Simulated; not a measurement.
# How the atoms sit in VI₃

VI₃ in the hexagonal space group P6₃/mmc; a = 10.620 Å and c = 3.682 Å. This is the relaxed structure, by r²SCAN.

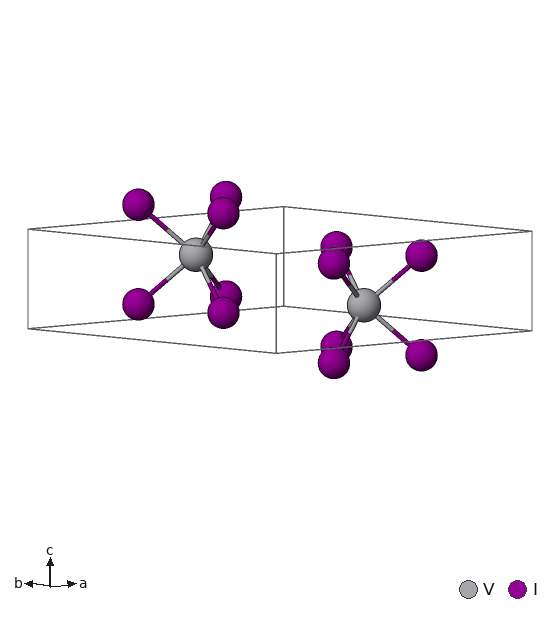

Thin lines mark the conventional cell. Atoms beyond the cell are drawn where they complete the neighbours of those inside.

Around each V lie six I, at the corners of a trigonal prism, 2.79 Å away. The VI₆ trigonal prisms share faces with one another. Each I is bound to two V. The bonds drawn link the atoms into chains.

With 2 formula units in a cell of 359.6 Å³ the density is 3.99 g/cm³. The run says nothing on whether this crystal structure is the stable one.

The run (cell relaxation, r2SCAN, spin-polarised, VI3, 8 atoms, k-mesh 5×5×11, cutoff 500 eV) took 12 min on 4 threads of Arm Neoverse N1, shared host.
